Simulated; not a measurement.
# LaSi2Pt2 (P4/nmm): phonon-mediated transition temperature

What Tc do the phonons of LaSi2Pt2 (P4/nmm) give, and how does it depend on μ*? The cell shown first is a relaxed one, from steps not shown here.

Program: an electronic-structure code. Level of theory: DFT PBEsol, scalar-relativistic, plane waves, PAW; PAW set soft_1. Results are calculated unless marked as measured.

**Measured values to reproduce.**

For LaPt2Si2 (Czochralski-grown single crystal), “Nodeless superconductivity in the charge density wave superconductor LaPt2Si2” (2021, arxiv:2101.11280) gives, by four-probe resistivity: superconducting transition temperature (zero resistivity) 1.8 K.

## (1) The cell after earlier relaxation steps

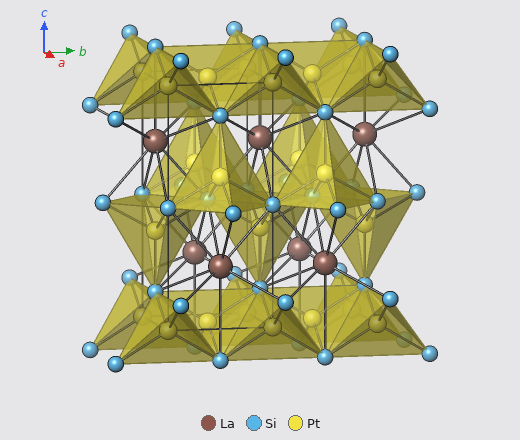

The cell as given, slightly off an axis (lanthanum brown, silicon blue, platinum yellow). 1×2×1 cells are drawn. Some periodic images of atoms are drawn too.

## (2) Coupling and resistivity: q 2×2×1, k 6×6×2, scattering 8×8×8

The run that gives the couplings also evaluates McMillan's and Allen and Dynes's formulas and, where asked, the Eliashberg equations, over a range of μ*.

Contents of input.yaml:

```yaml
crystal:
  lattice:
    - [4.2736381354, 0.0, 0.0]
    - [0.0, 4.2736381354, 0.0]
    - [0.0, 0.0, 9.800409628]
  atoms:
    - { symbol: La, position: [0.0, 0.5, 0.2551848463] }
    - { symbol: La, position: [0.5, 0.0, 0.7448151537] }
    - { symbol: Si, position: [0.0, 0.0, 0.5] }
    - { symbol: Si, position: [0.5, 0.5, 0.5] }
    - { symbol: Si, position: [0.0, 0.5, 0.8704029904] }
    - { symbol: Si, position: [0.5, 0.0, 0.1295970096] }
    - { symbol: Pt, position: [0.0, 0.0, 0.0] }
    - { symbol: Pt, position: [0.5, 0.5, 0.0] }
    - { symbol: Pt, position: [0.0, 0.5, 0.6205868796] }
    - { symbol: Pt, position: [0.5, 0.0, 0.3794131204] }
kpoints:
  mp_grid: { grid: [6, 6, 2] }
hamiltonian:
  xc: pbesol
  pseudopotentials: { kind: paw, paw: { folder: soft_1 }, xc_functional: pbe }
scf:
  occupations: { method: methfessel_paxton, width: 0.2 }
output:
  eigenvalues: true
phonons:
  method: dfpt
  qmesh: [2, 2, 1]
  temperatures: { t_max: 1000, t_step: 50 }
  qpath:
    path:
      - [[0.0, 0.0, 0.0], [0.0, 0.5, 0.0], [0.5, 0.5, 0.0], [0.0, 0.0, 0.0], [0.0, 0.0, 0.5], [0.0, 0.5, 0.5], [0.5, 0.5, 0.5], [0.0, 0.0, 0.5]]
      - [[0.0, 0.5, 0.0], [0.0, 0.5, 0.5]]
      - [[0.5, 0.5, 0.0], [0.5, 0.5, 0.5]]
    npoints: 10
  electrical_resistivity:
    mesh: [8, 8, 8]
    temperatures: [20.0, 50.0, 80.0, 100.0, 150.0, 200.0, 273.0, 300.0, 400.0, 500.0, 600.0, 800.0]
  superconductivity: { mesh: [8, 8, 8] }
```

Launch:

```bash
> dft run input.yaml --threads 8 --pin off --max-ram 20480MiB --backend cpu --events-out ev --progress --plain --runs-dir out
```

Numbers of over 12 decimals in the logs are rounded to 6 here.

Log:

```text
Engine: dft, aarch64-unknown-linux-gnu
Pseudopotentials: kind: paw
Pseudopotential: La, paw, valence charge 11, recommended cutoff 420 eV (normal), soft_1/La.paw
Pseudopotential: Si, paw, valence charge 4, recommended cutoff 420 eV (normal), soft_1/Si.paw
Pseudopotential: Pt, paw, valence charge 18, recommended cutoff 420 eV (normal), soft_1/Pt.paw
Functional definition: PBEsol
  exchange = pbesol_x
  correlation = pbesol_c
Crystal: 10 atoms, lattice volume = 178.995 Å³
Basis set: ecut = 420 eV, 3481 PW (Γ), exchange–correlation on 60×60×144 points (8 copies of the dense FFT grid, shifted against one another)
Bands: 66, of which v1, the nominal top of the filled ones, is band 55 counted from 1 (54 counted from 0)
Symmetry: 16 space group operations
k-points: 20 of 72
Non-local potential: La, projectors of the file, l = 0: 3, l = 1: 2, l = 2: 2, l = 3: 3
Non-local potential: Si, projectors of the file, l = 0: 2, l = 1: 2, l = 2: 1
Non-local potential: Pt, projectors of the file, l = 0: 3, l = 1: 2, l = 2: 2, l = 3: 1
PAW form: soft (Blöchl's): semilocal exchange-correlation on the pseudo side does not see the compensation charge
PAW frozen core: La, regenerated for the run's functional, and the local potential with it (the file was generated under x = pbe(κ = 0.804, μ = 0.219515), c = pbe(β = 0.066725))
PAW frozen core: Si, regenerated for the run's functional, and the local potential with it (the file was generated under x = pbe(κ = 0.804, μ = 0.219515), c = pbe(β = 0.066725))
PAW frozen core: Pt, regenerated for the run's functional, and the local potential with it (the file was generated under x = pbe(κ = 0.804, μ = 0.219515), c = pbe(β = 0.066725))
PAW one-centre angular grid: La, 590 points (default); XC on 64 Gauss nodes
PAW one-centre angular grid: Si, 110 points (default); XC on 64 Gauss nodes
PAW one-centre angular grid: Pt, 590 points (default); XC on 64 Gauss nodes
Initial density: superposition of atomic densities (chi_scale 0.1, normalization cell, long waves kept (reshape's long-wave potential 0.17 eV rms))
Initial wavefunctions: pseudopotential atomic-orbital guess
Functional: x = pbesol(κ = 0.804, μ = 0.123457), c = pbesol(β = 0.046)
SCF iter   1: F=—  HF=-64390.363311 eV  |F-HF|=—  |Δ(HF+E_count)|=         —  Δρ=3.77e-1  dr2=6.20e2  ethr=3.10e-3  ⟨swp⟩=6.0  Hψ=10463  notcnv=0
automatic band count: the SCF goes on with 77 bands, as 66 were too few: the levels above may hold too much charge
preconditioner: auto → Kerker (q_TF=auto, 2.516 Å⁻¹)  [metal: Δε(μ)=0.002 eV  Ē_g=6.873 eV  σ=0.200 eV  W_gap=0.01  n_scr=54 (ndim 8)  ℏωp=23.9 eV  f_vac=0.000  D(μ)=39.42/eV (n_scr^D=766)]
SCF iter   2: F=—  HF=-64371.602605 eV  |F-HF|=—  |Δ(HF+E_count)|=    1.88e1  S|Δr|=    0.00e0  Δρ=2.02e-1  dr2=1.68e2  ethr=3.10e-3  ⟨swp⟩=3.1  Hψ=3298  notcnv=0  defer=67
SCF iter   3: F=—  HF=-64365.753900 eV  |F-HF|=—  |Δ(HF+E_count)|=    5.85e0  S|Δr|=    0.00e0  Δρ=1.26e-1  dr2=5.78e1  ethr=3.10e-3  ⟨swp⟩=3.5  Hψ=2733  notcnv=0  defer=57
SCF iter   4: F=—  HF=-64364.051711 eV  |F-HF|=—  |Δ(HF+E_count)|=    1.70e0  S|Δr|=    0.00e0  Δρ=7.61e-2  dr2=2.10e1  ethr=3.10e-3  ⟨swp⟩=2.7  Hψ=1941  notcnv=0  defer=52
SCF iter   5: F=—  HF=-64363.043210 eV  |F-HF|=—  |Δ(HF+E_count)|=    1.01e0  S|Δr|=    0.00e0  Δρ=4.29e-2  dr2=4.93e0  ethr=3.10e-3  ⟨swp⟩=3.0  Hψ=2042  notcnv=0  defer=50
SCF iter   6: F=—  HF=-64362.663030 eV  |F-HF|=—  |Δ(HF+E_count)|=   3.80e-1  S|Δr|=    0.00e0  Δρ=2.98e-2  dr2=2.54e0  ethr=3.10e-3  ⟨swp⟩=2.0  Hψ=1999  notcnv=0  defer=60
SCF iter   7: F=—  HF=-64362.321164 eV  |F-HF|=—  |Δ(HF+E_count)|=   3.42e-1  S|Δr|=    0.00e0  Δρ=1.74e-2  dr2=7.29e-1  ethr=2.30e-3  ⟨swp⟩=2.2  Hψ=1840  notcnv=0  defer=60
SCF iter   8: F=—  HF=-64362.101020 eV  |F-HF|=—  |Δ(HF+E_count)|=   2.20e-1  S|Δr|=    0.00e0  Δρ=5.98e-3  dr2=1.92e-1  ethr=6.62e-4  ⟨swp⟩=3.2  Hψ=2925  notcnv=0  defer=165
[...]
mean free path at 400 K (of a tensor a third of its trace): 2.23 nm by what each carries, 1.83 by the Fermi surface alone
  Hall coefficient in a weak field at 400 K (a third of the trace): 3.675e-11 m³/C (how far it moves between the two finest meshes is not known); by each state's relaxation time: 3.276e-11 m³/C; by a constant relaxation time: 2.199e-11 m³/C
  mean free path at 500 K (of a tensor a third of its trace): 1.82 nm by what each carries, 1.46 by the Fermi surface alone
  Hall coefficient in a weak field at 500 K (a third of the trace): 3.028e-11 m³/C (how far it moves between the two finest meshes is not known); by each state's relaxation time: 2.788e-11 m³/C; by a constant relaxation time: 2.014e-11 m³/C
  mean free path at 600 K (of a tensor a third of its trace): 1.55 nm by what each carries, 1.21 by the Fermi surface alone
  Hall coefficient in a weak field at 600 K (a third of the trace): 2.519e-11 m³/C (how far it moves between the two finest meshes is not known); by each state's relaxation time: 2.399e-11 m³/C; by a constant relaxation time: 1.911e-11 m³/C
  mean free path at 800 K (of a tensor a third of its trace): 1.22 nm by what each carries, 0.916 by the Fermi surface alone
  Hall coefficient in a weak field at 800 K (a third of the trace): 1.870e-11 m³/C (how far it moves between the two finest meshes is not known); by each state's relaxation time: 1.916e-11 m³/C; by a constant relaxation time: 1.866e-11 m³/C
  the resistivity times a path that all electrons share, by the Fermi surface of the deck's mesh alone (a third of the trace): 1.390e-15 Ω·m²
  not converged in the mesh (λ; λ_tr; the resistivity at 20 K by 34.71 %; the resistivity at 50 K by 37.99 %; the resistivity at 80 K by 37.66 %; the resistivity at 100 K by 37.42 %; the resistivity at 150 K by 37.02 %; the resistivity at 200 K by 36.85 %; the resistivity at 273 K by 36.76 %; the resistivity at 300 K by 36.75 %; the resistivity at 400 K by 36.73 %; the resistivity at 500 K by 36.76 %; the resistivity [...]
  vibrations of 4 cells: unjudged by the run; compare a larger repeat
  the changes of the potential over all sites missed a rigid shift's by 0.00 % (the site terms' by 0.03 %)
--- Superconductivity: potentials and phonons of a 2×2×1 supercell ---
           mesh         λ    ħω_log (meV)  μ* declared at (meV)
          8×8×8    0.8626          10.110               17.370
          4×4×4    0.7268           9.231               16.260
  λ by the species' shares of the modes' patterns: La 0.1116, Si 0.1831, Pt 0.5679
  with the Fermi level up to 43.9 meV (the hardest mode) off, states and modes as they are: density of states 2.8290 to 3.0701 /eV of one spin and cell, λ 0.8209 to 0.8640
  transition temperature on the deck's mesh (K), isotropic and anisotropic, restricted to the Fermi surface (FSR) and over the full bandwidth (FBW), and the last with the density of states resolved in a narrower window:
        μ*   McMillan   Allen–Dynes      iso. FSR      iso. FBW    aniso. FSR    aniso. FBW  narrow window
      0.08      7.130         7.621         6.814         6.821         7.294         7.315          7.302
      0.10      6.366         6.759         5.901         5.908         6.490         6.511          6.502
      0.12      5.626         5.940         5.067         5.069         5.779         5.796          5.792
      0.13      5.266         5.546         4.679         4.677         5.457         5.472          5.470
      0.14      4.914         5.164         4.310         4.303         5.157         5.168          5.169
      0.16      4.234         4.432         3.628         3.611         4.621         4.624          4.630
      0.20      2.993         3.112         2.483         2.443         3.778         3.768          3.781
  isotope coefficients −∂ln Tc/∂ln M under μ* = 0.13, the force constants as they are, of the isotropic transitions restricted to the Fermi surface and over the full bandwidth: La 0.055 and 0.055, Si 0.011 and 0.012, Pt 0.365 and 0.365
  gaps at the Fermi level over the full bandwidth under μ* = 0.1, 1.628 K: 0.678 to 1.662 meV
  gaps at the Fermi level over the full bandwidth under μ* = 0.13, 1.368 K: 0.504 to 1.412 meV
  gaps at the Fermi level over the full bandwidth under μ* = 0.16, 1.156 K: 0.356 to 1.195 meV
  not converged in the mesh (λ, the transition temperature): between neighbouring meshes, the two finest first, λ moves by 15.74 % and the anisotropic transition temperature over the full bandwidth at μ* = 0.13 by 17.65 %; converged means that the two finest part by at most 2.00 % and 5.00 %
  vibrations of 4 cells: unjudged by the run; compare a larger repeat
  the changes of the potential over all sites missed a rigid shift's by 0.00 % (the site terms' by 0.03 %)
[key lines of the parts left out:]
SCF converged after 18 iterations
Free energy (F): -64362.062741 eV
Fermi energy:    15.741323 eV
```

The job ended after 27 min (8 threads of Arm Neoverse V1, shared host; peak memory 14 GiB).

In the SCF lines HF is the Harris–Foulkes energy and dr2 the Hartree energy of the density residual, in eV; the loop may stop once dr2 is under the threshold and the program's other checks hold. Hψ counts applications of the Hamiltonian.

Numbers from this step:

| Quantity | Value |
| --- | --- |
| volume per atom | 17.90 Å³/atom |
| metallic on mesh | yes |
| gap on the k-mesh | 0 eV |
| zero point energy | 0.3328 eV/cell |
| share of imaginary modes in the plain interpolation between solved wavevectors | 0 |
| highest frequency, solved or plainly interpolated | 354 cm⁻¹ |
| Debye temperature (second moment) | 387 K |
| resistivity at 300 K | 56.62 μΩ cm, mean of the axes |
| coupling constant λ | 0.8626 |
| density of states at the Fermi level | 3.063 states/eV a spin and cell |
| log mean phonon energy ħω_log | 10.11 meV |
| transport coupling constant λ_tr | 1.096, 1.096, 0.7718 (xx, yy, zz) |
| Drude plasma energy | 5.137, 5.137, 3.096 eV (xx, yy, zz) |
| resistivity times mean free path | 9.741, 9.741, 22.23 × 10⁻¹⁶ Ω m² (xx, yy, zz) |
| second-moment phonon energy ħω₂ | 17.37 meV |

Transition temperatures:

```tsv
μ*	McMillan Tc (K)	Allen–Dynes Tc (K)	isotropic Fermi-surface Tc (K)	isotropic full bandwidth Tc (K)	anisotropic Fermi-surface Tc (K)	anisotropic full bandwidth Tc (K)	anisotropic narrow window Tc (K)
0.08	7.13	7.62	6.81	6.82	7.29	7.31	7.3
0.1	6.37	6.76	5.9	5.91	6.49	6.51	6.5
0.12	5.63	5.94	5.07	5.07	5.78	5.8	5.79
0.13	5.27	5.55	4.68	4.68	5.46	5.47	5.47
0.14	4.91	5.16	4.31	4.3	5.16	5.17	5.17
0.16	4.23	4.43	3.63	3.61	4.62	4.62	4.63
0.2	2.99	3.11	2.48	2.44	3.78	3.77	3.78
```

The Eliashberg function α²F has structure finer than the step of the table below, so its rows give means over 2.5 meV, whole bins alone (the curve runs from 0.171 to 43.7 meV). Peaks (meV: height): α²F 10.46: 0.468, 14.92: 0.422, 33.09: 1.91, 41.67: 0.283; α²F tr 4.97: 0.439, 10.46: 0.521, 14.92: 0.428, 33.09: 1.81, 41.67: 0.324.

The Eliashberg function α²F by phonon energy; means over each step:

```tsv
phonon energy (meV)	α²F	α²F tr
2.5	0.0125	0.0171
5.0	0.242	0.317
7.5	0.263	0.309
10.0	0.237	0.252
12.5	0.133	0.140
15.0	0.261	0.272
17.5	0.0546	0.0544
20.0	0	0
22.5	0	0
25.0	0	0
27.5	0	0
30.0	0	0
32.5	0.407	0.387
35.0	0.330	0.310
37.5	0.0761	0.0790
40.0	0.148	0.159
```

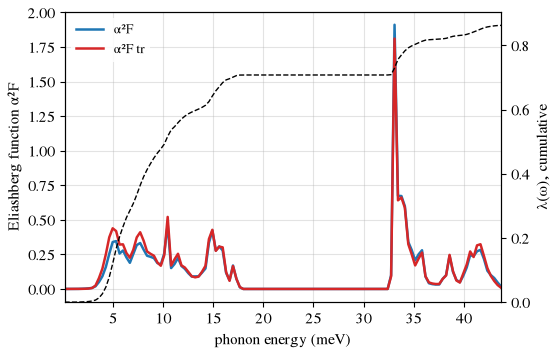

Eliashberg function α²F, plotted against phonon energy. The dashed line is the running λ.

The Eliashberg function α²F has structure finer than the step of the table below, so its rows give means over 2.5 meV, whole bins alone (the curve runs from 0.171 to 43.7 meV). Peaks (meV: height): α²F 10.46: 0.468, 14.92: 0.422, 33.09: 1.91, 41.67: 0.283; La 14.92: 0.299; Si 33.09: 1.86, 41.67: 0.270; Pt 5.32: 0.318, 7.72: 0.297, 10.46: 0.427, 16.98: 0.145.

The Eliashberg function α²F by phonon energy; means over each step:

```tsv
phonon energy (meV)	α²F	La	Si	Pt
2.5	0.0125	0.00146	9.9e-4	0.0100
5.0	0.242	0.00808	0.0137	0.220
7.5	0.263	0.0129	0.0150	0.235
10.0	0.237	0.0208	0.0106	0.205
12.5	0.133	0.0358	0.00633	0.0906
15.0	0.261	0.189	0.00543	0.0666
17.5	0.0546	0.0120	9.5e-4	0.0417
20.0	0	0	0	0
22.5	0	0	0	0
25.0	0	0	0	0
27.5	0	0	0	0
30.0	0	0	0	0
32.5	0.407	0.00495	0.394	0.00772
35.0	0.330	0.00298	0.314	0.0130
37.5	0.0761	9.1e-4	0.0705	0.00470
40.0	0.148	8.4e-4	0.139	0.00887
```

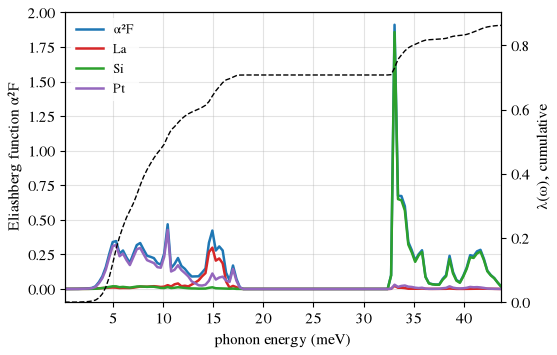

Eliashberg function α²F against phonon energy. The dashed line is the running λ.

Anisotropic full-bandwidth solution, weighted at the Fermi level. Gaps:

```tsv
mu*	T (K)	mean gap (meV)	5 % (meV)	95 % (meV)	mean Z
0.1	1.63	0.973	0.732	1.47	1.82
0.1	3.26	0.921	0.688	1.4	1.82
0.1	4.88	0.731	0.534	1.14	1.83
0.1	5.86	0.485	0.348	0.769	1.84
0.13	1.37	0.765	0.536	1.24	1.83
0.13	2.74	0.715	0.495	1.18	1.83
0.13	4.1	0.554	0.369	0.943	1.83
0.13	4.92	0.361	0.233	0.633	1.84
0.16	1.16	0.592	0.378	1.04	1.83
0.16	2.31	0.543	0.338	0.98	1.83
0.16	3.47	0.408	0.238	0.774	1.84
0.16	4.16	0.262	0.145	0.515	1.84
```

dTc/da2F against phonon energy:

```tsv
phonon energy (meV)	dTc/da2F (K/meV)
2.5	3.82
5.0	3.70
7.5	3.18
10.0	2.74
12.5	2.37
15.0	2.08
17.5	1.85
20.0	1.66
22.5	1.50
25.0	1.36
27.5	1.24
30.0	1.14
32.5	1.06
35.0	0.975
37.5	0.908
40.0	0.847
42.5	0.793
```

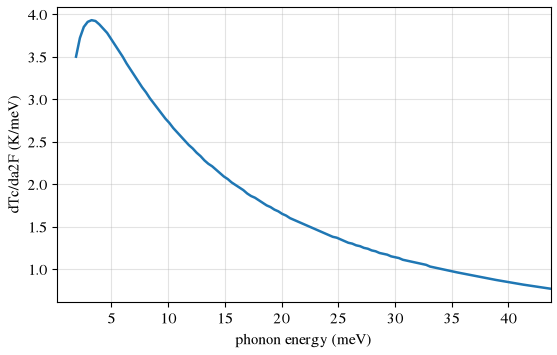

dTc/da2F against phonon energy.

The share of the Fermi-level states by lambda of a state:

```tsv
lambda of a state	share of the Fermi-level states
0.587	0.094
0.655	0.163
0.724	0.262
0.793	0.124
0.861	0.0989
0.930	0.0447
0.999	0.0315
1.070	0.0279
1.140	0.037
1.200	0.0287
1.270	0
1.340	0.0092
1.410	0.0217
1.480	0
1.550	0
1.620	0.0098
1.690	0.0186
1.750	0
1.820	0
1.890	0
1.960	0
2.030	0.0281
2.100	0
2.170	4.0e-4
```

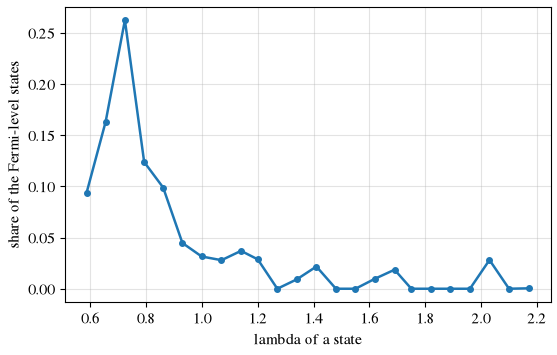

Share of the Fermi-level states against lambda of a state.

## (3) Summary of results

```json
{
  "meshes": "q 2×2×1, k 6×6×2, scattering 8×8×8",
  "coupling constant λ": "0.863",
  "log mean phonon energy ħω_log": "10.1 meV",
  "Allen–Dynes Tc at μ* = 0.1": "6.76 K",
  "Allen–Dynes Tc at μ* = 0.13": "5.55 K",
  "anisotropic Eliashberg Tc at μ* = 0.1": "6.51 K",
  "anisotropic Eliashberg Tc at μ* = 0.13": "5.47 K"
}
```

In the last run (PBEsol, q 2×2×1, k 6×6×2, scattering 8×8×8), with λ = 0.86 and ħω_log = 10.1 meV, Tc at μ* = 0.13 is 5.3 K by McMillan's formula, 5.5 K by Allen and Dynes's and 5.5 K by the anisotropic Eliashberg equations. Raising μ* from 0.10 to 0.16 lowers the Allen–Dynes value from 6.8 to 4.4 K. The mean gap at a quarter of Tc gives 2Δ/k_B Tc = 3.25, against 3.53 in weak-coupling theory. The gap spreads from 0.54 to 1.2 meV over nine tenths of the Fermi surface. By the run's own test λ is not converged in the fine mesh: it moves by 16 % between the two finest. The run's transport test calls it not converged in the mesh; ρ(300 K) moves by 37 % in the component that moves most. In 1 of the runs shown, the last among them, the self-energy step met imaginary modes and the program fell back to plain Fourier phonons, a sign of a lattice near an instability that the q mesh may not hold. These meshes are coarse. The q mesh has one point along an axis, so branches along it are rough. No spin–orbit coupling, which matters for Pt. μ* is a typed number, phonons are harmonic, and spin fluctuations are left out; at μ* = 0.13 McMillan's formula turns 1 % in λ into about 2.1 % in Tc.

Computed beside measured:

| quantity | measured | Allen–Dynes, PBEsol, q 2×2×1, fine 8×8×8 | Eliashberg, PBEsol, q 2×2×1, fine 8×8×8 |
| --- | --- | --- | --- |
| superconducting transition temperature (μ* = 0.13) (kelvin) | 1.8 | 5.55 (+208.3 %) | 5.47 (+203.9 %) |

Measured values from arxiv:2101.11280 (2021).

**Verdict.** For the superconducting transition temperature, of the levels listed nearest comes Eliashberg, PBEsol, q 2×2×1, fine 8×8×8 (+203.9 %, a clear miss) and farthest Allen–Dynes, PBEsol, q 2×2×1, fine 8×8×8 (+208.3 %, a clear miss). Limits of convergence are named above.

[Logs are printed without paths, hosts, clocks, repeated set-up lines and the standing remarks that a program may print on its own settings, such as how far it seeks lower states.]

[Hosts, paths, dates, database ids (printed as entryN), source tags and the programs' standing remarks are cut or masked in the printed files.]
